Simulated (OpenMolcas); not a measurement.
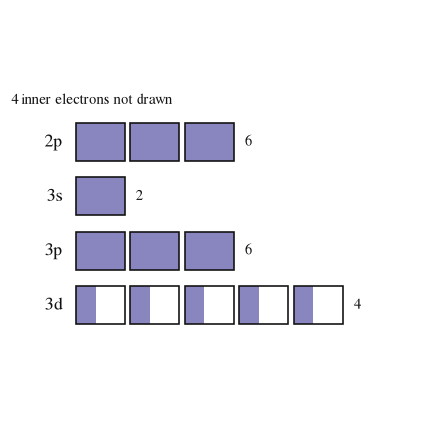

Figure 1. The outer shells of the leading configuration of the lowest level: a box for each of the 2l + 1 orbitals, shaded by the share of the shell that is filled, with the electron count at the right.

**Mn³⁺: multiconfigurational calculation (part 1 of 2)**

Mn³⁺, among 6 point charges of −2 e at 1.65 Å, octahedron (Oh), whose field is part of the energies. Computed at this level: state-averaged CASSCF, active space 4 electrons in the shell 3d, basis ANO-RCC-VDZP, DKH2 scalar Hamiltonian, spin-orbit coupling by RASSI with atomic mean-field integrals (OpenMolcas).

## Results in brief

- outcome: converged
- energy of the lowest spin-free term: −1166.98634 hartree
- energy of the lowest spin-orbit level: −1166.98659 hartree
- largest spread among components of a term: 0.0 cm⁻¹
- hardware: 1 thread of Intel Xeon (Sapphire Rapids), 64 GiB of memory available, shared host
- wall time: 25 s

## Remarks

Without dynamic correlation the splittings between terms come out too large, often by 20 to 50 %. Limits: orbital doublet at a regular site, Jahn-Teller distortion not allowed for; point charges lack covalency, field too small at true ligand charges; small active space favours high spin, ground spin may be wrong.

## Input
```
&GATEWAY
Coord
1

Mn 0.0 0.0 0.0
Basis=ANO-RCC-VDZP
Group=XYZ
NoMove
AngMom=0.0 0.0 0.0
AMFI
XField
3 Angstrom 0
1.650000 0.000000 0.000000 -2.000000
0.000000 1.650000 0.000000 -2.000000
0.000000 0.000000 1.650000 -2.000000
&SEWARD
&RASSCF
FileOrb=start.orb
Symmetry=1
Spin=5
nActEl=4 0 0
Inactive=3 6
Ras2=5 0
CIRoot=5 5 1
SDav=5
CIMx=300
Iter=120 100
PrWF=0.3
OrbListing=Nothing
MaxOrb=0
>>> COPY $Project.JobIph JOB001
&RASSCF
FileOrb=start.orb
Symmetry=1
Spin=3
nActEl=4 0 0
Inactive=3 6
Ras2=5 0
CIRoot=45 45 1
SDav=45
CIMx=300
Iter=120 100
PrWF=0.3
OrbListing=Nothing
MaxOrb=0
>>> COPY $Project.JobIph JOB002
&RASSCF
FileOrb=start.orb
Symmetry=1
Spin=1
nActEl=4 0 0
Inactive=3 6
Ras2=5 0
CIRoot=50 50 1
SDav=50
CIMx=300
Iter=120 100
PrWF=0.3
OrbListing=Nothing
MaxOrb=0
>>> COPY $Project.JobIph JOB003
&RASSI
NrOfJobIphs=3 5 45 50
1 2 3 4 5
1 2 3 4 5 6 7 8 9 10 11 12 13 14 15 16 17 18 19 20 21 22 23 24 25 26 27
28 29 30 31 32 33 34 35 36 37 38 39 40 41 42 43 44 45
1 2 3 4 5 6 7 8 9 10 11 12 13 14 15 16 17 18 19 20 21 22 23 24 25 26 27
28 29 30 31 32 33 34 35 36 37 38 39 40 41 42 43 44 45 46 47 48 49 50
IphNames
JOB001
JOB002
JOB003
EJob
SpinOrbit
DIPRint=1.0
SOCoupling=1000.0
Subsets=2
Property=9
'ANGMOM' 1 'ANGMOM' 2 'ANGMOM' 3 'MLTPL  1' 1 'MLTPL  1' 2 'MLTPL  1' 3
'AMFI' 1 'AMFI' 2 'AMFI' 3
SOProperty=3
'ANGMOM' 1 'ANGMOM' 2 'ANGMOM' 3
```

The file start.orb holds starting orbitals from an earlier step. A driver script formed the levels outside the program, from RASSI's spin-orbit matrix and the active-space energies, averaged over the components of each term or state.

Launched with:
```bash
OMP_NUM_THREADS=1 MOLCAS_MEM=1689 MOLCAS_PROJECT=a pymolcas a.inp > a.log  # once for each step of the input, in one work folder
```

## Log (extracts)
```
--- SEWARD ---
Basis set label: MN.ANO-RCC...5S4P2D1F.

      Electronic valence basis set:
      ------------------
      Associated Effective Charge  25.000000 au
      Associated Actual Charge     25.000000 au
      Nuclear Model: Point charge

      Shell  nPrim  nBasis  Cartesian Spherical Contaminant
         s      21       5        X
         p      15       4        X
         d      10       2                 X
         f       6       1                 X
                  Relativistic Douglas-Kroll-Hess integrals:
                    - DKH order of Hamiltonian: 2
                    - DKH order of Properties : 0
                  Atomic mean-field integrals
--- RASSCF ---
Wave function specifications:
      -----------------------------

      Number of closed shell electrons          18
      Number of electrons in active shells       4
      Max number of holes in RAS1 space          0
      Max nr of electrons in RAS3 space          0
      Number of inactive orbitals                9
      Number of active orbitals                  5
      Number of secondary orbitals              20
      Spin quantum number                      2.0
      State symmetry                             1
Orbital specifications:
      -----------------------

      Symmetry species                           1   2
                                                ag  au
      Frozen orbitals                            0   0
      Inactive orbitals                          3   6
      Active orbitals                            5   0
      RAS1 orbitals                              0   0
      RAS2 orbitals                              5   0
      RAS3 orbitals                              0   0
      Secondary orbitals                         7  13
      Deleted orbitals                           0   0
      Number of basis functions                 15  19
      Number of CSFs                             5
      Number of root(s) required                 5
      Iter CI   SX   CI       RASSCF       Energy    max ROT     max BLB   max BLB  Level Ln srch  Step   QN
          iter iter root      energy       change     param      element    value   shift minimum  type update
 Nr of preliminary CI iterations:   1
      Total energies have been shifted. Add                -1000.00 au
        1   1    6    0  -166.80144940    0.00E+00  -1.53E-01*   5  11 2 -3.35E-01*  0.55   0.00    SX    NO
        2   1    6    0  -166.95375996   -1.52E-01*  1.75E-02    4  10 2  1.48E-01*  0.75   0.00    SX    NO
        3   1    5    0  -166.96162354   -7.86E-03* -1.11E-02    8  15 1  1.74E-02*  0.72   0.00    SX    NO
        4   1    5    0  -166.96213328   -5.10E-04* -2.20E-03    6  12 2  7.92E-03*  0.73   0.00    SX    NO
        5   1    4    0  -166.96218040   -4.71E-05* -1.61E-03    6  13 1  1.71E-03*  0.72   1.34    QN   YES
        6   1    4    0  -166.96218632   -5.91E-06*  6.39E-05    5  11 2 -9.26E-05   0.72   0.99    QN   YES
        7   1    4    0  -166.96218634   -2.84E-08* -3.15E-05    5  11 2 -5.81E-05   0.72   1.46    QN   YES
        8   1    3    0  -166.96218635   -4.12E-09  -1.03E-06    6   9 2  5.75E-06   0.72   1.02    QN   YES
      Convergence after  8 iterations
        9   1    3    0  -166.96218635   -2.59E-11  -1.03E-06    5   8 2  1.84E-06   0.72   1.02    QN   YES
      Natural orbitals and occupation numbers for root  1
      sym 1:   1.000000   1.000000   1.000000   1.000000  -0.000000
      Natural orbitals and occupation numbers for root  2
      sym 1:   1.000000   1.000000  -0.000000   1.000000   1.000000
      Natural orbitals and occupation numbers for root  3
      sym 1:   0.000000   1.000000   1.000000   1.000000   1.000000
::    RASSCF root number  1 Total energy:  -1166.98634367
::    RASSCF root number  2 Total energy:  -1166.98634367
::    RASSCF root number  3 Total energy:  -1166.94608147
::    RASSCF root number  4 Total energy:  -1166.94608147
::    RASSCF root number  5 Total energy:  -1166.94608147
--- RASSCF ---
Wave function specifications:
      -----------------------------

      Number of closed shell electrons          18
      Number of electrons in active shells       4
      Max number of holes in RAS1 space          0
      Max nr of electrons in RAS3 space          0
      Number of inactive orbitals                9
      Number of active orbitals                  5
      Number of secondary orbitals              20
      Spin quantum number                      1.0
      State symmetry                             1
Orbital specifications:
      -----------------------

      Symmetry species                           1   2
                                                ag  au
      Frozen orbitals                            0   0
      Inactive orbitals                          3   6
      Active orbitals                            5   0
      RAS1 orbitals                              0   0
      RAS2 orbitals                              5   0
      RAS3 orbitals                              0   0
      Secondary orbitals                         7  13
      Deleted orbitals                           0   0
      Number of basis functions                 15  19
      Number of CSFs                            45
      Number of root(s) required                45
      Iter CI   SX   CI       RASSCF       Energy    max ROT     max BLB   max BLB  Level Ln srch  Step   QN
          iter iter root      energy       change     param      element    value   shift minimum  type update
 Nr of preliminary CI iterations:   1
      Total energies have been shifted. Add                -1000.00 au
        1   1    4    0  -166.79997451    0.00E+00   1.31E-02    5  12 1 -1.76E-02*  0.71   0.00    SX    NO
        2   1    5    0  -166.80121982   -1.25E-03*  1.40E-03    6  10 2 -1.50E-02*  0.69   0.00    SX    NO
        3   1    5    0  -166.80133211   -1.12E-04* -1.16E-03    6  10 2 -2.10E-03*  0.69   0.00    SX    NO
        4   1    4    0  -166.80134448   -1.24E-05* -2.96E-04    6  10 2 -1.29E-03*  0.69   0.00    SX    NO
        5   1    4    0  -166.80134597   -1.49E-06*  1.53E-04    6  10 2 -3.19E-04*  0.69   1.52    LS   YES
        6   1    4    0  -166.80134616   -1.96E-07*  6.14E-05    6  10 2  1.81E-04*  0.69   1.00    QN   YES
        7   1    3    0  -166.80134618   -2.04E-08* -1.21E-05    8  15 1  2.14E-05   0.69   0.89    QN   YES
        8   1    3    0  -166.80134619   -9.45E-10   4.95E-06    8  15 1  5.71E-06   0.69   1.26    QN   YES
      Convergence after  8 iterations
        9   1    3    0  -166.80134619   -8.16E-11   4.95E-06    6  10 2  5.93E-07   0.69   1.26    QN   YES
      Natural orbitals and occupation numbers for root  1
      sym 1:   1.000429   1.862797   0.032722   0.999279   0.104773
      Natural orbitals and occupation numbers for root  2
      sym 1:   1.862223   0.999269   0.105240   1.000560   0.032709
      Natural orbitals and occupation numbers for root  3
      sym 1:   1.000443   0.999414   0.032708   1.862088   0.105347
::    RASSCF root number  1 Total energy:  -1166.90928040
::    RASSCF root number  2 Total energy:  -1166.90928040
::    RASSCF root number  3 Total energy:  -1166.90928040
::    RASSCF root number  4 Total energy:  -1166.87819100
::    RASSCF root number  5 Total energy:  -1166.87819100
::    RASSCF root number  6 Total energy:  -1166.87542427
::    RASSCF root number  7 Total energy:  -1166.87542427
::    RASSCF root number  8 Total energy:  -1166.87542427
::    RASSCF root number  9 Total energy:  -1166.87175570
::    RASSCF root number 10 Total energy:  -1166.87175570
::    RASSCF root number 11 Total energy:  -1166.87175570
::    RASSCF root number 12 Total energy:  -1166.86192475
::    RASSCF root number 13 Total energy:  -1166.85728889
::    RASSCF root number 14 Total energy:  -1166.83952654
::    RASSCF root number 15 Total energy:  -1166.83952654
::    RASSCF root number 16 Total energy:  -1166.83952654
::    RASSCF root number 17 Total energy:  -1166.83919069
::    RASSCF root number 18 Total energy:  -1166.83919069
::    RASSCF root number 19 Total energy:  -1166.83221061
::    RASSCF root number 20 Total energy:  -1166.83221061
::    RASSCF root number 21 Total energy:  -1166.83221061
::    RASSCF root number 22 Total energy:  -1166.82352923
::    RASSCF root number 23 Total energy:  -1166.82352923
::    RASSCF root number 24 Total energy:  -1166.82352923
::    RASSCF root number 25 Total energy:  -1166.79987235
::    RASSCF root number 26 Total energy:  -1166.79987235
::    RASSCF root number 27 Total energy:  -1166.79987235
::    RASSCF root number 28 Total energy:  -1166.79809383
::    RASSCF root number 29 Total energy:  -1166.79809383
::    RASSCF root number 30 Total energy:  -1166.79343999
--- RASSCF ---
Wave function specifications:
      -----------------------------

      Number of closed shell electrons          18
      Number of electrons in active shells       4
      Max number of holes in RAS1 space          0
      Max nr of electrons in RAS3 space          0
      Number of inactive orbitals                9
      Number of active orbitals                  5
      Number of secondary orbitals              20
      Spin quantum number                      0.0
      State symmetry                             1
Orbital specifications:
      -----------------------

      Symmetry species                           1   2
                                                ag  au
      Frozen orbitals                            0   0
      Inactive orbitals                          3   6
      Active orbitals                            5   0
      RAS1 orbitals                              0   0
      RAS2 orbitals                              5   0
      RAS3 orbitals                              0   0
      Secondary orbitals                         7  13
      Deleted orbitals                           0   0
      Number of basis functions                 15  19
      Number of CSFs                            50
      Number of root(s) required                50
      Iter CI   SX   CI       RASSCF       Energy    max ROT     max BLB   max BLB  Level Ln srch  Step   QN
          iter iter root      energy       change     param      element    value   shift minimum  type update
 Nr of preliminary CI iterations:   1
      Total energies have been shifted. Add                -1000.00 au
        1   1    3    0  -166.72161213    0.00E+00  -5.83E-03    8  15 1 -9.15E-03*  0.69   0.00    SX    NO
        2   1    5    0  -166.72192385   -3.12E-04*  6.73E-04    4  12 2 -7.70E-03*  0.68   0.00    SX    NO
        3   1    4    0  -166.72195159   -2.77E-05*  4.51E-04    4  12 2 -9.34E-04*  0.68   0.00    SX    NO
        4   1    4    0  -166.72195452   -2.93E-06* -1.00E-04    4  12 2 -6.44E-04*  0.68   0.00    SX    NO
        5   1    4    0  -166.72195486   -3.37E-07* -4.81E-05    4  12 2 -1.44E-04*  0.68   1.48    LS   YES
        6   1    4    0  -166.72195490   -3.96E-08* -2.82E-05    4  12 2  9.54E-05   0.68   1.00    QN   YES
        7   1    3    0  -166.72195491   -6.39E-09   5.78E-06    4  12 2 -1.07E-05   0.68   0.87    QN   YES
      Convergence after  7 iterations
        8   1    3    0  -166.72195491   -2.26E-10   5.78E-06    8  15 1  2.13E-06   0.68   0.87    QN   YES
      Natural orbitals and occupation numbers for root  1
      sym 1:   1.035361   1.810722   0.120888   0.957236   0.075793
      Natural orbitals and occupation numbers for root  2
      sym 1:   1.070307   1.812016   0.073876   0.925136   0.118666
      Natural orbitals and occupation numbers for root  3
      sym 1:   1.806007   0.978566   0.079386   1.013201   0.122840
::    RASSCF root number  1 Total energy:  -1166.85640427
::    RASSCF root number  2 Total energy:  -1166.85640426
::    RASSCF root number  3 Total energy:  -1166.85640426
::    RASSCF root number  4 Total energy:  -1166.85184930
::    RASSCF root number  5 Total energy:  -1166.85184930
::    RASSCF root number  6 Total energy:  -1166.83064843
::    RASSCF root number  7 Total energy:  -1166.82565244
::    RASSCF root number  8 Total energy:  -1166.82464980
::    RASSCF root number  9 Total energy:  -1166.82464980
::    RASSCF root number 10 Total energy:  -1166.82464980
::    RASSCF root number 11 Total energy:  -1166.81708364
::    RASSCF root number 12 Total energy:  -1166.81708364
::    RASSCF root number 13 Total energy:  -1166.81708364
::    RASSCF root number 14 Total energy:  -1166.79424066
::    RASSCF root number 15 Total energy:  -1166.79424066
::    RASSCF root number 16 Total energy:  -1166.78557972
::    RASSCF root number 17 Total energy:  -1166.78557972
::    RASSCF root number 18 Total energy:  -1166.78557972
::    RASSCF root number 19 Total energy:  -1166.77298049
::    RASSCF root number 20 Total energy:  -1166.77298049
::    RASSCF root number 21 Total energy:  -1166.77088049
::    RASSCF root number 22 Total energy:  -1166.75030460
::    RASSCF root number 23 Total energy:  -1166.75030460
::    RASSCF root number 24 Total energy:  -1166.75030459
::    RASSCF root number 25 Total energy:  -1166.74098846
::    RASSCF root number 26 Total energy:  -1166.74098846
::    RASSCF root number 27 Total energy:  -1166.74098846
::    RASSCF root number 28 Total energy:  -1166.72357893
::    RASSCF root number 29 Total energy:  -1166.72357893
::    RASSCF root number 30 Total energy:  -1166.72357893
```

(Continued in part 2.)
